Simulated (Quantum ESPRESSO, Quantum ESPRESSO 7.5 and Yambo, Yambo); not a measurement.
# How the form of the self-energy moves the gap of BP (F-43m)

Aim: compare treatments of exchange, screening and correlation for the gap of BP (F-43m).

Calculated with Quantum ESPRESSO 7.5 and Yambo 5.3.0; PBE and many-body steps on it, plane waves.

## (1) Set-up

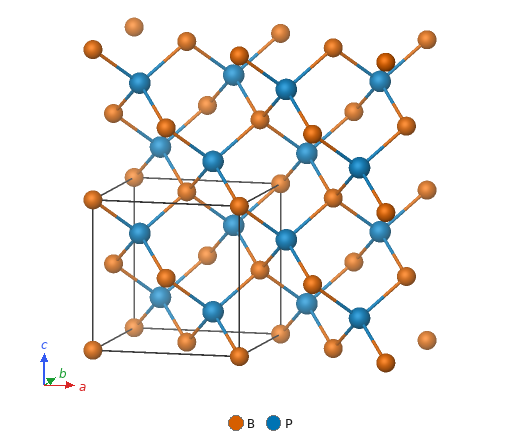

Start, viewed slightly off an axis; boron orange, phosphorus blue. 2×1×2 cells are drawn. This picture shows the conventional cell, with its axes. Bonds to atoms that aren't drawn are left out. Some periodic images of atoms are drawn too.

The cell and positions come from the Crystallography Open Database and are kept as given unless a step says otherwise.

## (2) Empty states on the mesh, 8×8×8 mesh, 279 bands

This step: Quantum ESPRESSO 7.5; DFT, PBE, plane waves, norm-conserving pseudopotentials.

The sums over transitions need many empty states on a uniform mesh; this step solves for them.

File pw.in:

```
&control
  calculation = 'nscf'
  prefix = 'x'
  outdir = 'o'
  pseudo_dir = 'pseudo'
/
&system
  ibrav = 0
  nat = 2
  ntyp = 2
  ecutwfc = 68.0
  nbnd = 279
  force_symmorphic = .true.
/
&electrons
  conv_thr = 1e-9
  electron_maxstep = 80
  diago_full_acc = .true.
  diago_thr_init = 5e-6
/
ATOMIC_SPECIES
  B 10.81 B.upf
  P 30.974 P.upf
CELL_PARAMETERS angstrom
  0.0000000000 2.2690000000 2.2690000000
  2.2690000000 0.0000000000 2.2690000000
  2.2690000000 2.2690000000 0.0000000000
ATOMIC_POSITIONS crystal
  B 0.0000000000 0.0000000000 0.0000000000
  P 0.2500000000 0.2500000000 0.2500000000
K_POINTS automatic
  8 8 8 0 0 0
```

Started as:

```
$ OMP_NUM_THREADS=1 mpirun -n 4 pw.x -nk 4 -in pw.in > pw.out
```

The log of the run:

```text
Program PWSCF v.7.5 starts

     This program is part of the open-source Quantum ESPRESSO suite
     for quantum simulation of materials; please cite
         "P. Giannozzi et al., J. Phys.:Condens. Matter 21 395502 (2009);
         "P. Giannozzi et al., J. Phys.:Condens. Matter 29 465901 (2017);
         "P. Giannozzi et al., J. Chem. Phys. 152 154105 (2020);
     in publications or presentations arising from this work. More details at

     Atomic positions and unit cell read from directory:
     o/x.save/

     Message from routine setup:
[...]
119.6314 119.6477 120.3250 120.3250 122.4675 122.4675 123.9991 125.4692
     [... 23 further rows ...]
   277.8436 279.0803 279.0803 279.6561 279.8156 279.8156 281.1667 282.1417
   282.1417 283.0662 283.0662 285.0292 285.2912 285.2912 286.4814

          k = 0.2652 0.2652-0.2652 (  1483 PWs)   bands (ev):

     [... further k-points ...]

     highest occupied, lowest unoccupied level (ev):     9.2413   10.5218

     XML data file, pseudopotentials, collected wavefunctions

=------------------------------------------------------------------------------=
   JOB DONE.
=------------------------------------------------------------------------------=
```

Wall time 44 s (4 MPI ranks of Arm Neoverse V1, shared host); peak memory 0.37 GiB.

This step gave:

```yaml
gap: 1.281 eV
k_of_the_valence_top: 0, 0, 0
k_of_the_conduction_bottom: 0, 0.375, 0.375
least_direct_gap: 3.407 eV
k_points_computed: 29
lowest_point_of_the_top_converged_band_above_the_valence_top: 277.0218 eV
```

On this mesh the gap is 1.281 eV.

The density comes from a self-consistent run that is not shown.

## (3) Conversion and set-up

This step: Yambo 5.3.0; conversion and set-up on PBE, plane waves, norm-conserving pseudopotentials.

The states are converted to the many-body program's format and the q mesh is built.

Started as:

```
$ (cd o/x.save; p2y > p2y.log; mv SAVE ../..); yambo > setup.log
```

The log of the run:

```text
 Yambo, version 5.3.0

 [02] CORE Variables Setup
 =========================

  [02.01] Unit cells
  ==================

  Cell kind             :  FCC
  Atoms in the cell     :  B  P
  number of B  atoms    :  1
  number of P  atoms    :  1

  List of atomic masses
  Mass of B     :  10.81000
  Mass of P     :  30.97400

  List of atomic coordinates    : [cc]
  B1       :  0.000000  0.000000  0.000000  order 1
  P1       :  2.143894  2.143894  2.143894  order 2

  Alat factors          :  4.287789  4.287789  4.287789 [a.u.]
  Direct lattice volume :  157.6631 [a.u.]
[...]
Q [ 1]         [rlu]:  0.000000  0.000000  0.000000
 Q [ 2]         [rlu]: -0.53086E-18 -0.53086E-18  0.12500
 Q [ 3]         [rlu]: -0.10617E-17 -0.10617E-17  0.25000
[...]
Q [ 8]         [rlu]: -0.28817E-16  0.12500      0.37500
 Q [ 9]         [rlu]:  0.55886E-16  0.12500      0.50000
 Q [10]         [rlu]:  0.21235E-17  0.12500     -0.37500
     [... 17 further rows ...]
 Q [28]         [rlu]:  0.125000 -0.500000 -0.375000
 Q [29]         [rlu]:  0.250000 -0.500000 -0.250000

  [03.01] X indexes
  =================

   [03.01.01] Sigma indexes
   ========================

 [06] Game Over & Game summary
```

Hardware: 1 MPI rank.

## (4) G0W0, Godby-Needs plasmon pole

Now the one-shot GW correction: screening in the RPA, then the self-energy of the levels asked for.

This step: G0W0 on PBE, plane waves, norm-conserving pseudopotentials.

File gw2.in:

```
HF_and_locXC
gw0
dyson
ppa
em1d
rim_cut
RandQpts= 1000000
RandGvec= 1 RL
EXXRLvcs= 68 Ry
VXCRLvcs= 272 Ry
Chimod= "HARTREE"
% BndsRnXp
 1 | 116 |
%
NGsBlkXp= 17 Ry
% LongDrXp
 1 | 1 | 1 |
%
% GbndRnge
 1 | 116 |
%
DysSolver= "n"
ExtendOut
PPAPntXp= 27.21138 eV
% QPkrange
 1 | 1 | 3 | 6 |
 18 | 18 | 3 | 6 |
%
```

Started as:

```
$ OMP_NUM_THREADS=1 mpirun -n 4 yambo -F gw2.in -J gw2 -C gw2 > gw2.log
```

The log of the run:

```text
 Yambo, version 5.3.0

 [02] CORE Variables Setup
 =========================

  [... cell, symmetries and grids as in the set-up ...]

  [02.05] Energies & Occupations
  ==============================

  [X] === General ===
  [X] Electronic Temperature                        :  0.000000  0.000000 [eV K]
  [X] Bosonic    Temperature                        :  0.000000  0.000000 [eV K]
  [X] Finite Temperature mode                       : no
  [X] El. density                                   :  0.34242E+24 [cm-3]
  [X] Fermi Level                                   :  9.241273 [eV]

  [X] === Gaps and Widths ===
  [X] Conduction Band Min                           :  1.280512 [eV]
  [X] Valence Band Max                              :  0.000000 [eV]
  [X] Filled Bands                                  :   4
  [X] Empty Bands                                   :    5  279
  [X] Direct Gap                                    :  3.406803 [eV]
  [X] Direct Gap localized at k                     :  1
  [X] Indirect Gap                                  :  1.280512 [eV]
  [X] Indirect Gap between kpts                     :   1  18
  [X] Last valence band width                       :  5.466754 [eV]
  [X] 1st conduction band width                     :  4.052812 [eV]

 [03] Transferred momenta grid and indexing
 ==========================================

 IBZ Q-points                                      :  29
 BZ  Q-points                                      :   512

 K/Q-points units:
 rlu = crystal or reduced units; cc = cartesian coordinates; iku = interal k-units

 Q [ 1]         [rlu]:  0.000000  0.000000  0.000000
 Q [ 2]         [rlu]: -0.53086E-18 -0.53086E-18  0.12500
 Q [ 3]         [rlu]: -0.10617E-17 -0.10617E-17  0.25000
 Q [ 4]         [rlu]: -0.12375E-16 -0.12375E-16  0.37500
 Q [ 5]         [rlu]:  0.21235E-17  0.21235E-17 -0.50000
 Q [ 6]         [rlu]: -0.45253E-17  0.12500      0.12500
 Q [ 7]         [rlu]: -0.74698E-17  0.12500      0.25000
 Q [ 8]         [rlu]: -0.28817E-16  0.12500      0.37500
 Q [ 9]         [rlu]:  0.55886E-16  0.12500      0.50000
 Q [10]         [rlu]:  0.21235E-17  0.12500     -0.37500
     [... 17 further rows ...]
 Q [28]         [rlu]:  0.125000 -0.500000 -0.375000
 Q [29]         [rlu]:  0.250000 -0.500000 -0.250000

 [04] Coloumb potential Random Integration (RIM)
 ===============================================

  [04.01] RIM initialization
  ==========================

  * Diagonal components only detected *

  8 x (sBL volume)        :  0.024583 [a.u.]
  sBZ random points       :  1000000
  Points outside the sBZ  :   7987327
  RL volume               :  1.573293 [a.u.]
  Integrated volume       :  1.575789 [a.u.]

  [04.02] RIM integrals
  =====================

  Gamma point sphere radius             :  0.052742 [a.u.]
  Points outside the sphere             :   799513
  [Int_sBZ(q=0) 1/q^2]*(Vol_sBZ)^(-1/3) =:  7.764325
                                 should be <:  7.795600

  Summary of Coulomb integrals for non-metallic bands |Q|[au] RIM/Bare

  Q [1] 0.100000E-4 0.995988 * Q [2] 0.158631 1.066458
  Q [6] 0.183171 1.065091 * Q [12] 0.259043 1.027253
  Q [7] 0.303755 1.020682 * Q [3] 0.317261 1.018308
  Q [13] 0.366342 1.014848 * Q [11] 0.399212 1.011996
  Q [22] 0.409583 1.011845 * Q [8] 0.448675 1.010056
  Q [14] 0.475892 1.009230 * Q [4] 0.475892 1.009072
[...]
Q [27] 0.660432 1.005345 * Q [24] 0.685363 1.005053
  Q [26] 0.703481 1.005038 * Q [21] 0.732684 1.004689
  Q [28] 0.755233 1.004511 * Q [20] 0.777128 1.004279
  Q [29] 0.819165 1.004071

 [WARNING] [Xp] User bands 1-116 break level degeneracy

 [05] Dipoles
 ============

  [05.01] Setup: observables and procedures
  =========================================

 [06] Dynamic Dielectric Matrix (PPA)
 ====================================

 [WR./gw2//ndb.pp]---------------------------------------------------------------
  Brillouin Zone Q/K grids (IBZ/BZ)                :    29   512    29   512
  RL vectors                                       :  2085 [WF]
  Coulomb cutoff potential                         : none
  Electronic Temperature                           :  0.000000 [K]
  Bosonic    Temperature                           :  0.000000 [K]
  PPA    diel. fun.  energies                      : Perdew, Burke & Ernzerhof(X)+Perdew, Burke & Ernzerhof(C)
  wavefunctions                                    : Perdew, Burke & Ernzerhof(X)+Perdew, Burke & Ernzerhof(C)
  Global Gauge                                     : length
  X matrix size                                    :  181
  X band range                                     :    1  116
  X e/h energy range                               : -1.000000 -1.000000 [eV]
  X Time ordering                                  : R
  X Hxc Kernel                                     : HARTREE
  X Drude frequency                                :  0.000000  0.000000
  X poles                                          :  100.0000 [o/o]
  RL vectors in the sum                            :  2085
  [r,Vnl] included                                 : yes
  Field direction                                  :  0.577350E-5  0.577350E-5  0.577350E-5
  BZ energy Double Grid                            : no
  BZ energy DbGd points                            : 0
  BZ Q point size factor                           : -1.000000
  X Optical Averaged directions                    : none

 [07] Local Exchange-Correlation + Non-Local Fock
 ================================================

 [VXC] Plane waves :  11935
 [EXS] Plane waves :  1471

 QP @ state[ 1 ] K range:  1  1
 QP @ state[ 1 ] b range:   3   6
 QP @ state[ 2 ] K range:  18  18
 QP @ state[ 2 ] b range:   3   6

 [xc] Functional : Perdew, Burke & Ernzerhof(X)+Perdew, Burke & Ernzerhof(C)
 [xc] LIBXC used to calculate xc functional
  PP Number of Atomic Species                      :  2
  NLCC RL compoments                               :  11935
  PP Number of Atomic Species                      :  2
  NLCC RL compoments                               :  11935

 [xc] E_xc :  -2.820910 [Ha]
      E_xc :  -5.641820 [Ry]

  Local XC kind (lXC) : Perdew, Burke & Ernzerhof(X)+Perdew, Burke & Ernzerhof(C)
  Non-Local XC kind (nlXC) : Hartree-Fock

  Corrections @ K [1] :  [eV]
 <3|nlXC|3> = -14.90583  0.43230E-18 <3|lXC|3> = -13.29750  0.27751E-20
 <4|nlXC|4> = -14.90581  0.16587E-17 <4|lXC|4> = -13.29750 -0.18866E-15
 <5|nlXC|5> = -7.342946  0.12032E-17 <5|lXC|5> = -12.02603  0.13811E-19
 <6|nlXC|6> = -7.342952 -0.30014E-17 <6|lXC|6> = -12.02603 -0.94408E-16

  Corrections @ K [18] :  [eV]
 <3|nlXC|3> = -15.78733 -0.23846E-17 <3|lXC|3> = -12.53017  0.23607E-16
 <4|nlXC|4> = -15.78745  0.11894E-16 <4|lXC|4> = -12.53017  0.94411E-16
 <5|nlXC|5> = -6.867622 -0.38022E-17 <5|lXC|5> = -11.02522  0.94409E-16
 <6|nlXC|6> = -5.938397 -0.27176E-17 <6|lXC|6> = -10.56584  0.47206E-16

 [08] Dyson equation: Newton solver
 ==================================

  [08.01] G0W0 (W PPA)
  ====================

  [  GW  ] Bands range     :    1  116
  [GW/PPA] G damping       :  0.100000 [eV]

  QP @ state[ 1 ] K range:  1  1
  QP @ state[ 1 ] b range:   3   6
  QP @ state[ 2 ] K range:  18  18
  QP @ state[ 2 ] b range:   3   6

   Sc/G bands                                       :    1  116
   Sc/G damping                                     :  0.100000 ev
   Sc bands terminator                              : no
   Sx RL components                                 :  1471

   QP @ state[ 1 ] K range                          :  1  1
   QP @ state[ 1 ] b range                          :   3   6
   QP @ state[ 2 ] K range                          :  18  18
   QP @ state[ 2 ] b range                          :   3   6
   GF energies kind                                 : Perdew, Burke & Ernzerhof(X)+Perdew, Burke & Ernzerhof(C)
   GF WF`s kind                                     : Perdew, Burke & Ernzerhof(X)+Perdew, Burke & Ernzerhof(C)
   Xs energies kind                                 : Perdew, Burke & Ernzerhof(X)+Perdew, Burke & Ernzerhof(C)
   Xs WF`s kind                                     : Perdew, Burke & Ernzerhof(X)+Perdew, Burke & Ernzerhof(C)

 [11] Game Over & Game summary
```

This step gave:

```
G0W0 gap on the points computed              : 2.032 eV
starting gap on the mesh                     : 1.281 eV
k of the valence top                         : 0, 0, 0
k of the conduction bottom                   : 0, 0.375, 0.375
least direct G0W0 gap on the computed points : 4.287 eV
Z at the valence top                         : 0.7957
Z at the conduction bottom                   : 0.8078
```

The gap on the mesh goes from 1.28 eV to 2.03 eV, a correction of +0.75 eV.

(Continued in part 2 of 2.)

[Paths, hosts, dates, memory and timing lines, banners, echoed tables and standing remarks are left out of the program output.]

[Logs are printed without paths, hosts, clocks, repeated set-up lines and the standing remarks that a program may print on its own settings, such as how far it seeks lower states.]

[Runs of the session that timed out or met a known fault of the program may be left out.]

[Hosts, paths, dates, database ids (printed as entryN), source tags and the programs' standing remarks are cut or masked in the printed files.]
